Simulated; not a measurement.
# SiC (Moissanite 3C, F-43m): phonons and vibrational spectra, part 3 of 3

Wanted: phonon frequencies of SiC (Moissanite 3C, F-43m) and what follows from them.

DFT LDA, scalar-relativistic, plane waves, PAW; PAW set soft_1.

So far, highest frequency on the path or at a solved wavevector (cm⁻¹): step 5 (the dispersion) 973. The relaxed cell has a = 4.329 Å (conventional setting).

## (6) The same by displaced supercells

Finite displacements in a 2×2×2 supercell give force constants from forces alone. They are exact at the wavevectors that the supercell holds, where they check the linear-response result.

Input file input.yaml:

```yaml
crystal:
  lattice:
    - [0.0, 2.164534131, 2.164534131]
    - [2.164534131, 0.0, 2.164534131]
    - [2.164534131, 2.164534131, 0.0]
  atoms:
    - { symbol: Si, position: [0.0, 0.0, 0.0] }
    - { symbol: C, position: [0.25, 0.25, 0.25] }
kpoints:
  mp_grid: { grid: [12, 12, 12] }
hamiltonian:
  xc: lda
  pseudopotentials: { kind: paw, paw: { folder: soft_1 }, xc_functional: pbe }
scf:
  occupations: { method: fixed }
output:
  eigenvalues: true
phonons:
  method: fd
  supercell: [2, 2, 2]
  temperatures: { t_max: 1000, t_step: 50 }
  qpath:
    path:
      - [[0.0, 0.0, 0.0], [-0.5, -0.5, 0.0], [-0.375, -0.375, 0.25]]
      - [[-0.375, 0.0, 0.375], [0.0, 0.0, 0.0], [0.0, 0.0, 0.5], [-0.5, -0.25, 0.25], [-0.5, -0.5, 0.0]]
    npoints: 10
  non_analytic_term:
    high_frequency_dielectric_tensor: [[6.9206, 0.0, 0.0], [0.0, 6.9206, 0.0], [0.0, 0.0, 6.9206]]
    born_effective_charges:
      - { species: Si, tensor: [[2.7312, 0.0, 0.0], [0.0, 2.7312, 0.0], [0.0, 0.0, 2.7312]] }
      - { species: C, tensor: [[-2.7312, 0.0, 0.0], [0.0, -2.7312, 0.0], [0.0, 0.0, -2.7312]] }
    source: "zone-centre run at this cell"
```

On the command line:

```console
$ dft run input.yaml --threads 8 --pin off --max-ram 16384MiB --backend cpu --events-out ev --progress --plain --runs-dir out
```

Numbers of over 12 decimals in the logs are rounded to 6 here.

Output:

```text
[...]
Crystal: 16 atoms, lattice volume = 162.261 Å³
Basis set: ecut = 420 eV, 3143 PW (Γ)
Bands: 48, of which v1, the nominal top of the filled ones, is band 32 counted from 1 (31 counted from 0)
Symmetry: 192 space group operations
k-points: 16 of 216 (time reversal used)
[...]
SCF iter   1: F=—  HF=-6817.641028 eV  |F-HF|=—  |Δ(HF+E_count)|=         —  Δρ=7.88e-8  dr2=4.43e-12  ethr=1.00e-12  ⟨swp⟩=3.0  Hψ=1918  notcnv=0
[...]
SCF iter   2: F=-6817.641028 eV  HF=-6817.641028 eV  |F-HF|=0.00e0  |Δ(HF+E_count)|=  1.82e-12  Δρ=4.36e-8  dr2=1.37e-12  ethr=1.00e-12  ⟨swp⟩=2.9  Hψ=1526  notcnv=0
SCF 1 converged in 2 iterations: F = -6817.641028 eV  dr2 = 1.37e-12
[...]
Symmetry: 6 space group operations
k-points: 32 of 216 (time reversal used)
[...]
SCF iter   7: F=-6817.640945 eV  HF=-6817.640945 eV  |F-HF|=1.82e-12  |Δ(HF+E_count)|=  2.36e-11  Δρ=4.40e-8  dr2=3.42e-12  ethr=1.00e-12  ⟨swp⟩=5.1  Hψ=7375  notcnv=0
SCF 2 converged in 7 iterations: F = -6817.640945 eV  dr2 = 3.42e-12
[...]
SCF iter   4: F=-6817.640945 eV  HF=-6817.640945 eV  |F-HF|=9.09e-13  |Δ(HF+E_count)|=  9.09e-13  Δρ=1.53e-8  dr2=3.90e-13  ethr=1.00e-12  ⟨swp⟩=6.0  Hψ=6165  notcnv=0
SCF 3 converged in 4 iterations: F = -6817.640945 eV  dr2 = 3.90e-13
[...]
SCF iter   7: F=-6817.640953 eV  HF=-6817.640953 eV  |F-HF|=9.09e-13  |Δ(HF+E_count)|=  3.64e-12  Δρ=1.87e-8  dr2=7.84e-13  ethr=1.00e-12  ⟨swp⟩=6.0  Hψ=6285  notcnv=0
SCF 4 converged in 7 iterations: F = -6817.640953 eV  dr2 = 7.84e-13
[...]
SCF iter   4: F=-6817.640953 eV  HF=-6817.640953 eV  |F-HF|=0.00e0  |Δ(HF+E_count)|=  7.28e-12  Δρ=1.80e-8  dr2=5.63e-13  ethr=1.00e-12  ⟨swp⟩=6.7  Hψ=6606  notcnv=0
SCF 5 converged in 4 iterations: F = -6817.640953 eV  dr2 = 5.63e-13
[...]
SCF converged after 2 iterations
Free energy (F): -6817.641028 eV
[...]
Internal energy: -6817.641028 eV  (E = F + TS)
E sigma→0 (E₀):  -6817.641028 eV
Fermi energy:    9.498477 eV
[...]
--- Band table (eV; the first three rows and the last of 16) ---
  k-point 0: bands = [... 28 lower, 8.4365, 9.4985, 9.4985, 9.4985, 10.7992, 10.7992, 10.7992, 13.7642, ... 12 higher]
  k-point 1: bands = [... 28 lower, 8.4903, 8.7781, 9.4027, 9.4027, 11.2794, 11.2794, 11.2794, 14.2634, ... 12 higher]
  k-point 2: bands = [... 28 lower, 8.6465, 8.6465, 9.1653, 9.1653, 12.1804, 12.1804, 12.1804, 14.3176, ... 12 higher]
  k-point 15: bands = [... 28 lower, 7.9544, 7.9544, 8.3905, 8.3905, 14.1831, 14.1831, 14.4799, 14.4799, ... 12 higher]
--- Phonons: 4 displaced members + reference (amplitude 0.0025 Å, Σ member SCF iterations 22) ---
  symmetry images taken by strict's conditions (phonons.symmetry_images: auto; settled by the asymmetry read); asymmetry of the core-correction force 6.3e-8 eV/Å at the most on a site, 7.4e-7 eV/Å summed over every site of the supercell
  ASR residual: 1.890e-4 → 0.000e0 eV/Å²; symmetrization residual: 6.299e-5 eV/Å²
  largest component of a force at the reference: 1.5e-16 eV/Å
  ASR residual per site (eV/Å²): 1.22e-5 1.89e-4
  Γ frequencies (cm⁻¹): 0.00 0.00 0.00 797.82 797.82 797.82
[...]
```

It took 7.2 s on 8 threads of Intel Xeon at 2.60GHz (Ice Lake), shared host; peak memory 0.78 GiB.

This step gave:

```yaml
atoms_in_the_supercell: 16
sum_rule_residual_before_enforcement: 1.89e-4 eV/Å²
```

Interpolated from a 2×2×2 supercell, rough between the solved points, with the LO-TO term (at Γ the limit along the path; where Γ stands inside the path, tables give the limit on arrival). The phonon branches at the labelled points (cm⁻¹):

```
    point  branch 1  branch 2  branch 3  branch 4  branch 5  branch 6
        Γ         0         0         0       798       798       973
        X       365       365       635       767       767       830
        U       339       465       575       768       774       815
jump to K       339       465       575       768       774       815
        Γ         0         0         0       798       798       973
        L       260       260       616       772       772       840
        W       392       467       551       768       778       806
        X       365       365       635       767       767       830
```

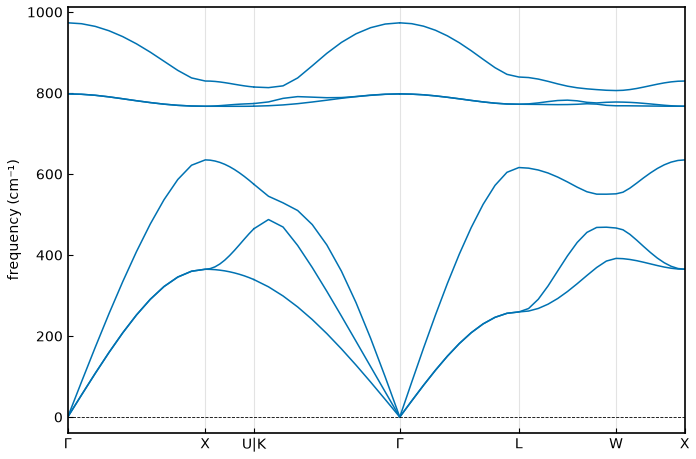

Phonon branches along the path.

The phonon density of states has structure finer than the step of the table below, so its rows give means over 50 cm⁻¹, whole bins alone (the curve runs from 5 to 975 cm⁻¹). Peaks (cm⁻¹: height): 565.0: 0.0118, 775.0: 0.0972, 815.0: 0.0206.

Tetrahedra on a 26×26×26 mesh, mean over bins of 10 cm-1. Interpolated from a 2×2×2 supercell, rough between the solved points. Phonon density of states against wavenumber; means over each step:

```csv
wavenumber (cm⁻¹),phonon density of states (1/cm⁻¹/cell)
50,1.5e-4
100,6.1e-4
150,0.00148
200,0.00306
250,0.00684
300,0.00984
350,0.0102
400,0.00606
450,0.00575
500,0.00315
550,0.00866
600,0.00407
650,9.6e-5
700,0
750,0.0137
800,0.0325
850,0.00829
900,0.00381
950,0.00176
```

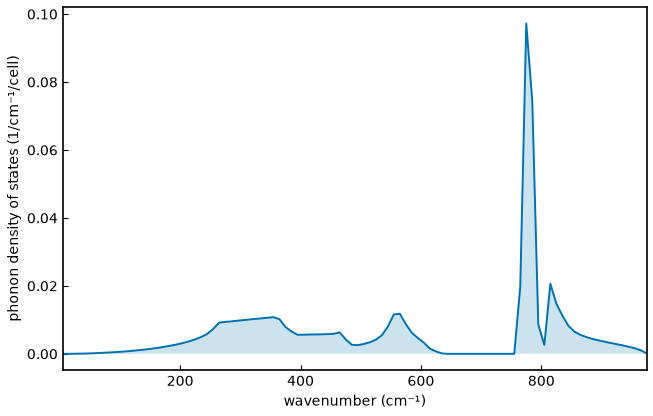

Phonon density of states, plotted against wavenumber.

At Γ the two methods differ by at most 0.0 cm⁻¹.

## (7) Results

| Item | Value |
| --- | --- |
| space group after relaxation (within 0.01 Å) | F-43m |
| volume per atom | 10.1 Å³ |
| gap on the k-mesh | 1.30 eV |
| highest optical mode at the zone centre (no LO-TO term) | 798 cm⁻¹ |
| top of the zone-centre spectrum with the field | 973 cm⁻¹ |
| lowest optical zone-centre mode | 798 cm⁻¹ |
| mean high-frequency dielectric constant | 6.92 |
| mean static dielectric constant | 10.3 |
| largest Born charge (third of the trace) | 2.73 e |
| lowest mode on the q mesh (acoustic modes at Γ apart) | 196 cm⁻¹ |
| highest frequency on the path or at a solved wavevector | 973 cm⁻¹ |
| zero-point energy per atom | 111 meV |
| heat capacity at 300 K | 13.4 J/(mol atoms K) |
| vibrational entropy at 300 K | 8.45 J/(mol atoms K) |
| Debye temperature (second moment) | 1190 K |
| imaginary modes on the 4×4×4 q mesh | none |

In words: The structure is a minimum as far as tested: no mode is imaginary at the 8 irreducible wavevectors of the 4×4×4 mesh, and the softest away from the acoustic zeros lies at 196 cm⁻¹. Without the field, the optical modes at Γ form one degenerate level at 798 cm⁻¹. The highest mode in this list at Γ, 797.8 cm⁻¹, is mostly motion of C (70 % of the kinetic energy). With the macroscopic field of the longitudinal modes the top of the zone-centre spectrum lies at 973 cm⁻¹, against 798 cm⁻¹ without it. Lattice motion raises the mean dielectric constant from 6.921 to 10.30. The strongest infrared line is at 798 cm⁻¹. On the path and the mesh, the widest gap between branches runs from 635 to 745 cm⁻¹. Finite displacements and linear response differ by 0.0 cm⁻¹ in the highest zone-centre mode. The program warns that the interpolation holds no quadrupole term, so branches close to Γ can be off in this crystal. The PAW files were made for PBE and serve the other functionals too. These are harmonic frequencies at zero temperature: anharmonic shifts, linewidths and thermal expansion are left out.

Comparison with the measured values:

| quantity | measured | LDA, PAW; PAW set soft_1 |
| --- | --- | --- |
| lattice constant a (Å) | 4.357 | 4.329 (-0.6 %) |
| band gap (least gap) (eV) | 2.4 | 1.30 (-1.10 eV) |
| ε∞ (mean of the tensor) | 6.49 | 6.92 (+6.6 %) |
| Raman mode, TO, upper component of the … (cm⁻¹) | 794.3 | 798 (+0.4 %) |
| infrared mode, TO at Gamma (cm⁻¹) | 797.5 | 798 (+0.0 %) |

Measured values from arxiv:1210.3244 (2012), pmc:7200658 (2020), arxiv:astro-ph/9903031 (1999), pmc:10585298 (2023) and arxiv:0803.1210 (2008).

**Verdict.** The lattice constant a is off by -0.6 %: good agreement. The band gap is off by -1.10 eV: a clear miss. Local and semilocal functionals usually give gaps below the measured ones. Zero-point and thermal motion shift the measured gap. The ε∞ is off by +6.6 %: good agreement. The Raman mode is off by +0.4 %: good agreement. The infrared mode matches within 0.05 %: good agreement. The grades are ours: good and fair within 0.7 and 1.5 % for the lattice constant a, 7 and 18 % for the ε∞, 3 and 7 % for the Raman mode and 3 and 7 % for the infrared mode. For lattice constants, Raman mode and infrared mode the calculation has a static lattice, without zero-point motion or thermal expansion (measured at up to 292 K).

[Logs are printed without paths, hosts, clocks, repeated set-up lines and the standing remarks that a program may print on its own settings, such as how far it seeks lower states.]

[Hosts, paths, dates, database ids (printed as entryN), source tags and the programs' standing remarks are cut or masked in the printed files.]
